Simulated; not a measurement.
# Zr2Ni: from the listed structure to its properties, part 2 of 3

Aim: for Zr2Ni, find the equilibrium cell and see whether it has a gap, which orbitals make up the states near it and how charge is shared.

DFT r2SCAN, scalar-relativistic, plane waves, PAW. The steps go on from the part before.

**3. Full relaxation**

input.yaml

```yaml
crystal:
  lattice:
    - [-3.24375, 3.24375, 2.6328]
    - [3.24375, -3.24375, 2.6328]
    - [3.24375, 3.24375, -2.6328]
  atoms:
    - { symbol: Zr, position: [0.6641, 0.1641, 0.8282] }
    - { symbol: Zr, position: [0.1641, 0.3359, 0.5] }
    - { symbol: Zr, position: [0.3359, 0.8359, 0.1718] }
    - { symbol: Zr, position: [0.8359, 0.6641, 0.5] }
    - { symbol: Ni, position: [0.25, 0.25, 0.0] }
    - { symbol: Ni, position: [0.75, 0.75, 0.0] }
basis:
  ecutwfc: 500
kpoints:
  mp_grid: { grid: [10, 10, 10] }
hamiltonian:
  xc: r2scan
scf:
  occupations: { method: gaussian, width: 0.1 }
output:
  forces: true
  stress: true
  eigenvalues: true
  write_density: true
  write_potential: true
  elf: true
  volumetric_format: npy
relax:
  adjacent_minimum: "off"
  f_tol: 0.005
  max_steps: 80
  cell: { stress_tol: 0.05 }
```

Command:

```bash
> dft run input.yaml --threads 1 --pin off --max-ram 2560MiB --backend cpu --events-out ev --progress --plain --runs-dir out
```

The log of the run:

```text
Warning: RAYON_NUM_THREADS=1 ignored (pool sized by the plan → 1); use --threads N
Engine: dft, aarch64-unknown-linux-gnu
Pseudopotentials: kind: paw
Pseudopotential: Zr, paw, valence charge 12, recommended cutoff 500 eV (meta_gga), Zr.paw
Pseudopotential: Ni, paw, valence charge 18, recommended cutoff 500 eV (meta_gga), Ni.paw
Functional definition: r2SCAN
  parameter k0 = 0.174
  parameter k1 = 0.065
  parameter a1 = 4.9479
  exchange = r2scan_x(k0 = k0, k1 = k1, a1 = a1)
  correlation = r2scan_c
Crystal: 6 atoms, lattice volume = 110.808 Å³
Basis set: ecut = 500 eV, 2861 PW (Γ), exchange–correlation on 160×160×160 points (64 copies of the dense FFT grid, shifted against one another)
Bands: 51, of which v1, the nominal top of the filled ones, is band 42 counted from 1 (41 counted from 0)
Symmetry: 16 space group operations
Space group: I4/mcm (ITA 140), of the structure as read, at distance tolerance 4.8e-5 Å
k-points: 102 of 1000
Non-local potential: Zr, projectors of the file, l = 0: 3, l = 1: 2, l = 2: 2, l = 3: 2
Non-local potential: Ni, projectors of the file, l = 0: 3, l = 1: 2, l = 2: 3, l = 3: 1
PAW form: soft (Blöchl's): semilocal exchange-correlation on the pseudo side does not see the compensation charge
PAW frozen core: Zr, regenerated for the run's functional (the file was generated under x = pbe(κ = 0.804, μ = 0.2195149727645171), c = pbe(β = 0.06672455060314922))
PAW frozen core: Ni, regenerated for the run's functional (the file was generated under x = pbe(κ = 0.804, μ = 0.2195149727645171), c = pbe(β = 0.06672455060314922))
PAW one-centre angular grid: Zr, 590 points (default); XC on 160 Gauss nodes
PAW one-centre angular grid: Ni, 590 points (default); XC on 160 Gauss nodes
Initial density: superposition of atomic densities (neutral atoms: chi_scale 0, normalization atom), corrected by the library's trained network
Initial wavefunctions: pseudopotential atomic-orbital guess
Functional: x = r2scan, c = r2scan; τ floored in thin density (d = 2e-4 eV/Å³)
SCF iter   1: F=—  HF=-28472.441475 eV  |F-HF|=—  |Δ(HF+E_count)|=         —  Δρ=3.74e-2  dr2=1.38e0  dr2_τ=1.15e-1  ethr=1.77e-3  ⟨swp⟩=4.9  Hψ=17033  notcnv=0
preconditioner: auto → Kerker (q_TF=auto, 2.605 Å⁻¹)  [metal: Δε(μ)=0.011 eV  Ē_g=4.023 eV  σ=0.100 eV  W_gap=0.06  n_scr=34 (ndim 8)  ℏωp=21.2 eV  f_vac=0.000  D(μ)=5.82/eV (n_scr^D=62)]
SCF iter   2: F=—  HF=-28472.941623 eV  |F-HF|=—  |Δ(HF+E_count)|=   5.00e-1  Δρ=8.25e-2  dr2=5.72e0  dr2_τ=4.50e-2  ethr=1.65e-3  ⟨swp⟩=3.0  Hψ=8955  notcnv=0  defer=236  recentre
SCF iter   3: F=—  HF=-28472.574522 eV  |F-HF|=—  |Δ(HF+E_count)|=   3.67e-1  Δρ=1.51e-2  dr2=2.43e-1  dr2_τ=1.31e-3  ethr=1.65e-3  ⟨swp⟩=2.4  Hψ=7419  notcnv=0  defer=236
SCF iter   4: F=—  HF=-28472.561952 eV  |F-HF|=—  |Δ(HF+E_count)|=   1.26e-2  Δρ=7.54e-3  dr2=3.95e-2  dr2_τ=6.70e-4  ethr=2.90e-4  ⟨swp⟩=2.0  Hψ=6609  notcnv=0  defer=239
SCF iter   5: F=—  HF=-28472.560170 eV  |F-HF|=—  |Δ(HF+E_count)|=   1.78e-3  Δρ=2.46e-3  dr2=4.94e-3  dr2_τ=5.83e-5  ethr=4.70e-5  ⟨swp⟩=2.1  Hψ=6882  notcnv=0  defer=239
SCF iter   6: F=—  HF=-28472.560497 eV  |F-HF|=—  |Δ(HF+E_count)|=   3.27e-4  Δρ=1.75e-3  dr2=2.82e-3  dr2_τ=3.13e-5  ethr=5.89e-6  ⟨swp⟩=2.0  Hψ=7816  notcnv=0  defer=239
SCF iter   7: F=—  HF=-28472.560484 eV  |F-HF|=—  |Δ(HF+E_count)|=   1.35e-5  Δρ=1.16e-3  dr2=1.24e-3  dr2_τ=7.01e-6  ethr=3.35e-6  ⟨swp⟩=1.0  Hψ=4961  notcnv=0  defer=239
SCF iter   8: F=—  HF=-28472.560423 eV  |F-HF|=—  |Δ(HF+E_count)|=   6.12e-5  Δρ=7.96e-5  dr2=5.70e-6  dr2_τ=1.44e-7  ethr=1.48e-6  ⟨swp⟩=1.3  Hψ=5012  notcnv=0  defer=239
SCF iter   9: F=—  HF=-28472.560423 eV  |F-HF|=—  |Δ(HF+E_count)|=   3.51e-7  Δρ=1.56e-5  dr2=1.68e-7  dr2_τ=5.50e-9  ethr=6.79e-9  ⟨swp⟩=2.0  Hψ=8553  notcnv=0  defer=239
SCF iter  10: F=—  HF=-28472.560423 eV  |F-HF|=—  |Δ(HF+E_count)|=   5.01e-8  Δρ=1.64e-5  dr2=2.48e-7  dr2_τ=9.89e-10  ethr=1.19e-10  ⟨swp⟩=12.8  Hψ=35705  notcnv=0
SCF iter  11: F=-28472.560423 eV  HF=-28472.560423 eV  |F-HF|=1.71e-10  |Δ(HF+E_count)|=   9.88e-9  Δρ=8.39e-7  dr2=8.30e-10  dr2_τ=3.37e-11  ethr=1.19e-10  ⟨swp⟩=6.1  Hψ=32085  notcnv=0
SCF 1 converged in 11 iterations: F = -28472.560423 eV  dr2 = 8.30e-10
relax step   1: F+E_penalty+E_count = -28472.56042296 eV  Δ(F+E_penalty+E_count) = +0.000e0 eV  max|allowed force component| = 2.046e-2 eV/Å  Δτ_max = 0.0000 Å  P = -1.160 GPa  Ω = 110.808 Å³  (11 SCF iters, dr2 threshold 1.00e-7 eV, accepted)
Crystal: 6 atoms, lattice volume = 108.306 Å³
Basis set: ecut = 500 eV, 2765 PW (Γ), exchange–correlation on 160×160×160 points (64 copies of the dense FFT grid, shifted against one another)
Initial density: handed on by an earlier stage of this run
Initial wavefunctions: those handed on with the density
iter 1 solved again at ethr=8.04e-5 eV; its pass at ethr=3.10e-3 eV (dr2=6.75e-2 eV) is discarded
SCF iter   1: F=—  HF=-28472.505674 eV  |F-HF|=—  |Δ(HF+E_count)|=         —  Δρ=8.67e-3  dr2=6.79e-2  dr2_τ=3.02e-2  ethr=8.04e-5  ⟨swp⟩=1.0  Hψ=23777  notcnv=0
preconditioner: auto → Kerker (q_TF=auto, 2.615 Å⁻¹)  [metal: Δε(μ)=0.011 eV  Ē_g=3.942 eV  σ=0.100 eV  W_gap=0.06  n_scr=34 (ndim 8)  ℏωp=21.4 eV  f_vac=0.000  D(μ)=5.49/eV (n_scr^D=46)]
SCF iter   2: F=—  HF=-28472.585210 eV  |F-HF|=—  |Δ(HF+E_count)|=   7.95e-2  Δρ=2.13e-2  dr2=3.60e-1  dr2_τ=2.20e-3  ethr=8.04e-5  ⟨swp⟩=2.0  Hψ=10200  notcnv=0  recentre
SCF iter   3: F=—  HF=-28472.557880 eV  |F-HF|=—  |Δ(HF+E_count)|=   2.73e-2  Δρ=1.10e-3  dr2=5.62e-4  dr2_τ=1.86e-5  ethr=8.04e-5  ⟨swp⟩=2.0  Hψ=8013  notcnv=0  defer=76
SCF iter   4: F=—  HF=-28472.557901 eV  |F-HF|=—  |Δ(HF+E_count)|=   2.12e-5  Δρ=2.51e-4  dr2=8.65e-5  dr2_τ=5.66e-6  ethr=6.69e-7  ⟨swp⟩=2.0  Hψ=9933  notcnv=0  defer=76
SCF iter   5: F=—  HF=-28472.557946 eV  |F-HF|=—  |Δ(HF+E_count)|=   4.49e-5  Δρ=4.81e-4  dr2=1.77e-4  dr2_τ=1.18e-6  ethr=1.03e-7  ⟨swp⟩=2.0  Hψ=9241  notcnv=0  defer=76
SCF iter   6: F=—  HF=-28472.557937 eV  |F-HF|=—  |Δ(HF+E_count)|=   8.93e-6  Δρ=1.50e-4  dr2=1.61e-5  dr2_τ=1.69e-7  ethr=1.03e-7  ⟨swp⟩=1.9  Hψ=5288  notcnv=0  defer=76
SCF iter   7: F=—  HF=-28472.557938 eV  |F-HF|=—  |Δ(HF+E_count)|=   1.35e-7  Δρ=4.63e-5  dr2=1.61e-6  dr2_τ=1.72e-8  ethr=1.91e-8  ⟨swp⟩=1.2  Hψ=4998  notcnv=0  defer=76
SCF iter   8: F=-28472.557938 eV  HF=-28472.557938 eV  |F-HF|=3.72e-8  |Δ(HF+E_count)|=   3.73e-8  Δρ=8.71e-6  dr2=6.17e-8  dr2_τ=7.60e-10  ethr=7.14e-10  ⟨swp⟩=11.4  Hψ=38661  notcnv=0
SCF 2 converged in 8 iterations: F = -28472.557938 eV  dr2 = 6.17e-8
relax step   2: F+E_penalty+E_count = -28472.55793758 eV  Δ(F+E_penalty+E_count) = +2.485e-3 eV  max|allowed force component| = 1.426e-2 eV/Å  Δτ_max = 0.0029 Å  P = +1.725 GPa  Ω = 108.306 Å³  energy of the carried Pulay correction = +1.916e-3 eV  (8 SCF iters, dr2 threshold 6.00e-7 eV, rejected (line search))
Crystal: 6 atoms, lattice volume = 109.802 Å³
Basis set: ecut = 500 eV, 2829 PW (Γ), exchange–correlation on 160×160×160 points (64 copies of the dense FFT grid, shifted against one another)
iter 1 solved again at ethr=3.64e-5 eV; its pass at ethr=3.10e-3 eV (dr2=3.06e-2 eV) is discarded
SCF iter   1: F=—  HF=-28472.541921 eV  |F-HF|=—  |Δ(HF+E_count)|=         —  Δρ=5.69e-3  dr2=3.17e-2  dr2_τ=1.87e-2  ethr=3.64e-5  ⟨swp⟩=1.0  Hψ=23093  notcnv=0
preconditioner: auto → Kerker (q_TF=auto, 2.609 Å⁻¹)  [metal: Δε(μ)=0.009 eV  Ē_g=3.924 eV  σ=0.100 eV  W_gap=0.05  n_scr=34 (ndim 8)  ℏωp=21.3 eV  f_vac=0.000  D(μ)=5.50/eV (n_scr^D=46)]
SCF iter   2: F=—  HF=-28472.577362 eV  |F-HF|=—  |Δ(HF+E_count)|=   3.54e-2  Δρ=1.46e-2  dr2=1.73e-1  dr2_τ=1.06e-3  ethr=3.64e-5  ⟨swp⟩=2.0  Hψ=10161  notcnv=0  recentre
SCF iter   3: F=—  HF=-28472.564995 eV  |F-HF|=—  |Δ(HF+E_count)|=   1.24e-2  Δρ=7.03e-4  dr2=4.26e-4  dr2_τ=1.05e-5  ethr=3.64e-5  ⟨swp⟩=2.0  Hψ=7778  notcnv=0
SCF iter   4: F=—  HF=-28472.564985 eV  |F-HF|=—  |Δ(HF+E_count)|=   1.03e-5  Δρ=3.69e-4  dr2=1.79e-4  dr2_τ=7.04e-6  ethr=5.07e-7  ⟨swp⟩=2.0  Hψ=9652  notcnv=0
SCF iter   5: F=—  HF=-28472.564988 eV  |F-HF|=—  |Δ(HF+E_count)|=   3.04e-6  Δρ=2.87e-4  dr2=7.61e-5  dr2_τ=6.18e-7  ethr=2.13e-7  ⟨swp⟩=2.0  Hψ=6376  notcnv=0
SCF iter   6: F=—  HF=-28472.564973 eV  |F-HF|=—  |Δ(HF+E_count)|=   1.42e-5  Δρ=6.26e-5  dr2=4.45e-6  dr2_τ=9.17e-8  ethr=9.06e-8  ⟨swp⟩=1.6  Hψ=5369  notcnv=0
SCF iter   7: F=—  HF=-28472.564972 eV  |F-HF|=—  |Δ(HF+E_count)|=   1.26e-6  Δρ=7.15e-5  dr2=4.03e-6  dr2_τ=5.38e-8  ethr=5.30e-9  ⟨swp⟩=1.0  Hψ=5158  notcnv=0
SCF iter   8: F=—  HF=-28472.564972 eV  |F-HF|=—  |Δ(HF+E_count)|=   4.18e-9  Δρ=5.47e-5  dr2=2.04e-6  dr2_τ=2.31e-8  ethr=4.80e-9  ⟨swp⟩=1.0  Hψ=5157  notcnv=0
SCF iter   9: F=—  HF=-28472.564972 eV  |F-HF|=—  |Δ(HF+E_count)|=   1.37e-8  Δρ=2.10e-5  dr2=2.90e-7  dr2_τ=4.41e-9  ethr=2.43e-9  ⟨swp⟩=1.0  Hψ=5157  notcnv=0
SCF iter  10: F=—  HF=-28472.564972 eV  |F-HF|=—  |Δ(HF+E_count)|=   4.09e-9  Δρ=4.09e-6  dr2=1.13e-8  dr2_τ=1.39e-10  ethr=3.45e-10  ⟨swp⟩=2.1  Hψ=7696  notcnv=0
SCF iter  11: F=-28472.564972 eV  HF=-28472.564972 eV  |F-HF|=7.28e-12  |Δ(HF+E_count)|=  1.35e-10  Δρ=2.84e-7  dr2=4.26e-11  dr2_τ=2.73e-12  ethr=1.00e-12  ⟨swp⟩=6.2  Hψ=32087  notcnv=0
SCF 3 converged in 11 iterations: F = -28472.564972 eV  dr2 = 4.26e-11
relax step   3: F+E_penalty+E_count = -28472.56497212 eV  Δ(F+E_penalty+E_count) = -4.549e-3 eV  max|allowed force component| = 1.357e-2 eV/Å  Δτ_max = 0.0030 Å  P = -0.007 GPa  Ω = 109.802 Å³  energy of the carried Pulay correction = +7.658e-4 eV  (11 SCF iters, accepted)
[... 12 lines left out ...]
relax step   4: F+E_penalty+E_count = -28472.56508203 eV  Δ(F+E_penalty+E_count) = -1.099e-4 eV  max|allowed force component| = 7.431e-4 eV/Å  Δτ_max = 0.0020 Å  P = +0.002 GPa  Ω = 109.772 Å³  energy of the carried Pulay correction = +7.883e-4 eV  (8 SCF iters, dr2 threshold 1.15e-8 eV, accepted)
Initial wavefunctions: pseudopotential atomic-orbital guess (no wavefunctions were taken with the density)
iter 1 solved again at ethr=6.68e-7 eV; its pass at ethr=3.10e-3 eV (dr2=5.61e-4 eV) is discarded
SCF iter   1: F=—  HF=-28472.564295 eV  |F-HF|=—  |Δ(HF+E_count)|=         —  Δρ=3.19e-5  dr2=1.59e-7  dr2_τ=1.02e-6  ethr=6.68e-7  ⟨swp⟩=3.0  Hψ=29508  notcnv=0
eigensolver tolerance schedule: the retry pair's looser diagonalisation over-reported the residual by 3521.01 of it (diagonalisation noise at 3.14 of the residual, at the tolerance the schedule requests for it); recorded, not acted on — ethr = c·dr2/N_el stays at c = 1.0e-1
preconditioner: auto → Kerker (q_TF=auto, 2.609 Å⁻¹)  [metal: Δε(μ)=0.004 eV  Ē_g=3.909 eV  σ=0.100 eV  W_gap=0.02  n_scr=34 (ndim 8)  ℏωp=21.3 eV  f_vac=0.000  D(μ)=5.51/eV (n_scr^D=46)]
SCF iter   2: F=—  HF=-28472.564295 eV  |F-HF|=—  |Δ(HF+E_count)|=   4.80e-8  Δρ=5.38e-5  dr2=2.26e-6  dr2_τ=5.45e-8  ethr=1.90e-10  ⟨swp⟩=3.0  Hψ=13293  notcnv=0
SCF iter   3: F=—  HF=-28472.564295 eV  |F-HF|=—  |Δ(HF+E_count)|=   3.29e-7  Δρ=7.78e-5  dr2=5.00e-6  dr2_τ=6.42e-8  ethr=1.90e-10  ⟨swp⟩=2.0  Hψ=9552  notcnv=0  recentre
SCF iter   4: F=—  HF=-28472.564295 eV  |F-HF|=—  |Δ(HF+E_count)|=   4.00e-7  Δρ=5.65e-6  dr2=1.84e-8  dr2_τ=1.15e-9  ethr=1.90e-10  ⟨swp⟩=2.0  Hψ=9517  notcnv=0
SCF iter   5: F=—  HF=-28472.564295 eV  |F-HF|=—  |Δ(HF+E_count)|=   1.02e-8  Δρ=4.12e-6  dr2=1.39e-8  dr2_τ=1.87e-10  ethr=2.19e-11  ⟨swp⟩=2.0  Hψ=6683  notcnv=0
SCF iter   6: F=—  HF=-28472.564295 eV  |F-HF|=—  |Δ(HF+E_count)|=  1.31e-10  Δρ=3.47e-7  dr2=6.92e-11  dr2_τ=1.55e-11  ethr=1.65e-11  ⟨swp⟩=1.1  Hψ=5217  notcnv=0
SCF iter   7: F=-28472.564295 eV  HF=-28472.564295 eV  |F-HF|=7.28e-12  |Δ(HF+E_count)|=  2.91e-11  Δρ=6.75e-8  dr2=3.52e-12  dr2_τ=2.66e-13  ethr=1.00e-12  ⟨swp⟩=6.0  Hψ=23872  notcnv=0
SCF 5 converged in 7 iterations: F = -28472.564295 eV  dr2 = 3.52e-12
relax step   5: F+E_penalty+E_count = -28472.56429493 eV  Δ(F+E_penalty+E_count) = +7.871e-4 eV  max|allowed force component| = 7.256e-4 eV/Å  Δτ_max = 0.0000 Å  P = -0.002 GPa  Ω = 109.772 Å³  stress off target by 2.82e-2 GPa  SCF on the basis re-selected at this cell (its energy is not comparable with the rows above)  (7 SCF iters)
basis re-selected at this cell: Δ(F+E_penalty+E_count) = +7.871e-4 eV, ΔP = -0.005 GPa vs the last step (what re-selecting the basis moved, of the pressure what is left beyond the Pulay correction that the steps carried, after the strain that the cell walked since its last selection, with what the two solves' SCF thresholds leave and, on support functions, any second-order correction that the steps lacked; it is no measure of the basis error at this ecutwfc). This SCF's stress stands 2.82e-2 GPa from its target on what of the cell is left free (relax.cell.stress_tol is 5.00e-2 GPa) and its largest allowed force component is 7.26e-4 eV/Å (relax.f_tol is 5.00e-3 eV/Å): within both
SCF converged after 7 iterations
Free energy (F): -28472.564295 eV
Harris-Foulkes:  -28472.564295 eV  (|F-HF|=7.28e-12)
Internal energy: -28472.536731 eV  (E = F + TS)
E sigma→0 (E₀):  -28472.550513 eV
Entropy (-TS):   -0.027564 eV (-4.594 meV/atom)
Fermi energy:    15.361717 eV
--- Per-component energies (eV) ---
  E_band       = -1069.176884
  E_kinetic    = 1898.707387
  E_local      = -11628.001828  (includes V_loc(G=0)·N_el)
  E_nonlocal   = 1594.446478
  E_hartree    = 4760.556851
  E_xc         = -781.256711
  E_vxc        = -1080.768741  (∫ρ·V_xc dr)
  E_paw        = -15170.597102  (= ΣΔE_a)
  E_vpaw       = -1442.678209  (= ΣTr[D̂ρ^β])
  E_aug_tail   = 0.000486  (compensation charges beyond the density's cutoff)
  E_vtau       = 68.003779  (kinetic-family band-sum trace: ∫τ·v_τ [+ j·A + Jᵃ·Aᵃ] dr)
  E_ewald      = -9145.133188
  E_core_change = -1.259104  (= ΣΔE_core)
  E_smearing   = -0.027564  (= −TS)
  E_closure    = 0.000000  (closes the sum)
  Σ components = -28472.564295   (vs F -28472.564295, Δ=0.00e0)
--- Forces (eV/Å), atoms counted from 1 ---
  atom   1  Zr    -0.00072564    -0.00072564     0.00000000
  atom   2  Zr     0.00072564    -0.00072564    -0.00000000
  atom   3  Zr     0.00072564     0.00072564     0.00000000
  atom   4  Zr    -0.00072564     0.00072564     0.00000000
  atom   5  Ni    -0.00000000    -0.00000000     0.00000000
  atom   6  Ni    -0.00000000    -0.00000000     0.00000000
  max |Σ_I F_I| component: 9.54e-18 eV/Å
--- Stress (GPa, compression-positive) ---
        0.010814       0.000000       0.000000
        0.000000       0.010814      -0.000000
        0.000000       0.000000      -0.028220
  P = ⅓ Tr σ = -0.0022 GPa (-0.022 kbar)
--- Band table (eV; the first three rows and the last of 102) ---
  k-point 0: bands = ["-91.6498", "-91.6440", "-50.6282", "-50.5597", "-50.5443", "-50.5443", "-50.5378", "-50.5378", "-34.8378", "-34.7346", "-34.6483", "-34.6483", "-12.4719", "-12.3611", "-12.3611", "-12.3609", "-12.2406", "-12.2406", "-12.0667", "-12.0214", "-11.9546", "-11.7430", "-11.7430", "-11.6853", "8.4332", "11.4450", "11.7917", "12.0522", "12.0522", "12.7596", "12.9997", "13.0559", "13.1011", "13.7180", "13.7180", "13.9646", "14.4053", "14.4053", "14.4575", "15.1780", "15.1780", "15.4698", "15.5191", "15.7357", "15.7357", "15.8962", "17.2963", "17.3102", "17.4498", "17.8542", "17.8542"]
  k-point 1: bands = ["-91.6498", "-91.6440", "-50.6282", "-50.5597", "-50.5443", "-50.5443", "-50.5378", "-50.5378", "-34.8344", "-34.7349", "-34.6514", "-34.6482", "-12.4626", "-12.3815", "-12.3755", "-12.3617", "-12.2384", "-12.2107", "-12.0594", "-12.0023", "-11.9643", "-11.7640", "-11.7429", "-11.6893", "8.5330", "11.4991", "11.7196", "12.0927", "12.1010", "12.7071", "12.9934", "13.0018", "13.0498", "13.7219", "13.7467", "13.9018", "14.3577", "14.4481", "14.4784", "15.0725", "15.1819", "15.4049", "15.5053", "15.7354", "15.7484", "15.9357", "17.3383", "17.3818", "17.5317", "17.7949", "17.7997"]
  k-point 2: bands = ["-91.6498", "-91.6440", "-50.6283", "-50.5597", "-50.5443", "-50.5443", "-50.5378", "-50.5378", "-34.8249", "-34.7355", "-34.6602", "-34.6482", "-12.4345", "-12.4114", "-12.4081", "-12.3634", "-12.2298", "-12.1584", "-12.0448", "-11.9873", "-11.9558", "-11.8207", "-11.7436", "-11.7016", "8.8206", "11.6050", "11.6500", "12.1516", "12.2008", "12.5681", "12.7889", "12.9909", "13.0378", "13.6734", "13.7319", "13.7967", "14.1958", "14.4303", "14.5919", "14.8981", "15.2170", "15.2511", "15.5077", "15.7270", "15.7889", "15.9539", "17.4068", "17.6438", "17.6652", "17.6748", "17.7692"]
  k-point 101: bands = ["-91.6498", "-91.6440", "-50.6283", "-50.5597", "-50.5444", "-50.5444", "-50.5377", "-50.5377", "-34.7340", "-34.7340", "-34.7049", "-34.6952", "-12.6409", "-12.4808", "-12.3468", "-12.1977", "-12.1284", "-12.1284", "-12.0699", "-11.9025", "-11.9008", "-11.9008", "-11.7947", "-11.7947", "10.9915", "11.9927", "11.9927", "12.0416", "12.2075", "12.7808", "12.7808", "12.7900", "12.9333", "12.9465", "13.0659", "13.1216", "13.6922", "13.6922", "14.6207", "14.6207", "14.7396", "14.9943", "15.3236", "16.3954", "16.6897", "16.7953", "16.8712", "16.8712", "17.8818", "18.3834", "18.4936"]
--- Relaxed structure (4 steps of the walk, 3 accepted, 1 SCFs on fresh bases) ---
  F+E_penalty+E_count = -28472.56429493 eV   max|allowed force component| = 7.256e-4 eV/Å   (the final SCF, on the basis selected at the relaxed cell)
  cell:  # Å, volume = 109.7722 Å³
    - [-3.235209644122818, 3.235209644122818, 2.621967821043168]
    - [3.235209644122818, -3.235209644122818, 2.621967821043168]
    - [3.235209644122818, 3.235209644122818, -2.621967821043168]
  atoms:
    - { symbol: Zr, position: [0.66420804416592, 0.16420804416591978, 0.8284160883318399] }
    - { symbol: Zr, position: [0.16420804416591972, 0.33579195583408017, 0.5] }
    - { symbol: Zr, position: [0.3357919558340801, 0.8357919558340801, 0.17158391166816045] }
    - { symbol: Zr, position: [0.8357919558340801, 0.6642080441659197, 0.5] }
    - { symbol: Ni, position: [0.24999999999999997, 0.24999999999999997, 4.4565792574869784e-20] }
    - { symbol: Ni, position: [0.7500000000000001, 0.7500000000000001, 4.4565792574869784e-20] }
```

It took 8.3 min on 1 thread of Arm Neoverse V1, shared host; peak memory 1 GiB.

The steps of the relaxation:

```
step  energy from step 1 (eV/cell)  largest force component (eV/Å)  pressure (GPa)  volume (Å³)
   1                        0.0000                          0.0205           -1.16       110.81
   2                        0.0025                          0.0143            1.72       108.31
   3                       -0.0045                          0.0136           -0.01       109.80
   4                       -0.0047                          0.0007            0.00       109.77
   5                       -0.0039                          0.0007            0.00       109.77
```

Step 1 is the start. Step 5 repeats the geometry before it on a plane-wave basis chosen anew for that cell, so its energy need not be comparable with the rows above. Step 2 was tried and not accepted.

Lengths and angles in the start's conventional setting:

|  | before | after | change |
| --- | --- | --- | --- |
| a (Å) | 6.487 | 6.470 | -0.3 % |
| b (Å) | 6.487 | 6.470 | -0.3 % |
| c (Å) | 5.266 | 5.244 | -0.4 % |
| volume (Å³/atom) | 18.47 | 18.30 | -0.9 % |
| shortest distance (Å) | 2.633 | 2.622 | -0.4 % |
| space group (0.01 Å) | I4/mcm | I4/mcm | same |

Forces and stress were held to the start's 16 operations: a distortion of lower symmetry was not tested.

Axes a, b and c in the maps are those of this run's conventional cell (a, b, c = 6.470, 6.470, 5.244 Å).

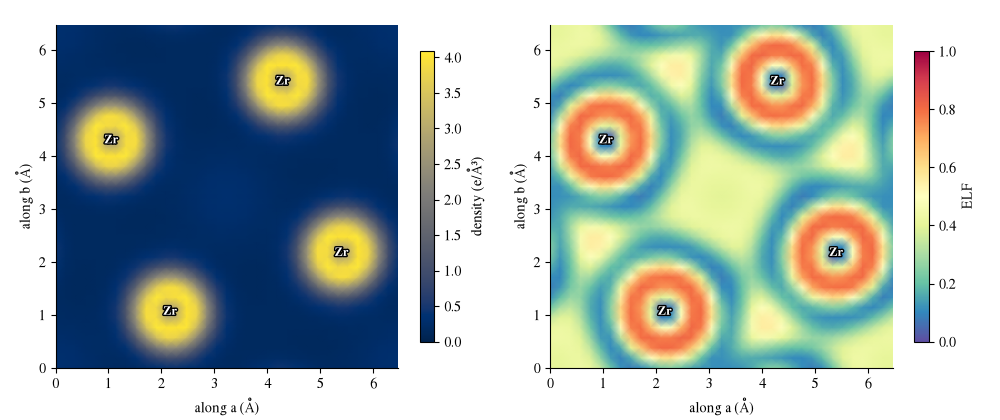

Density (left) and ELF (right) in a lattice plane of the grid's cell (edges 6.47 and 6.47 Å, at 0.000 of the third edge), which holds Zr. Only atoms in the plane are labelled. Both are smooth fields of the valence electrons: close to the nuclei they are not physical.

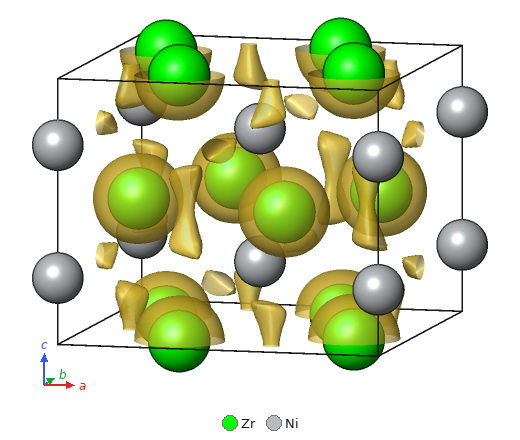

Surface of ELF = 0.54, drawn in one cell.

The highest ELF values outside the cores: 0.60 between the atoms, 1.9 Å from Zr.

[end of part 2 of 3]
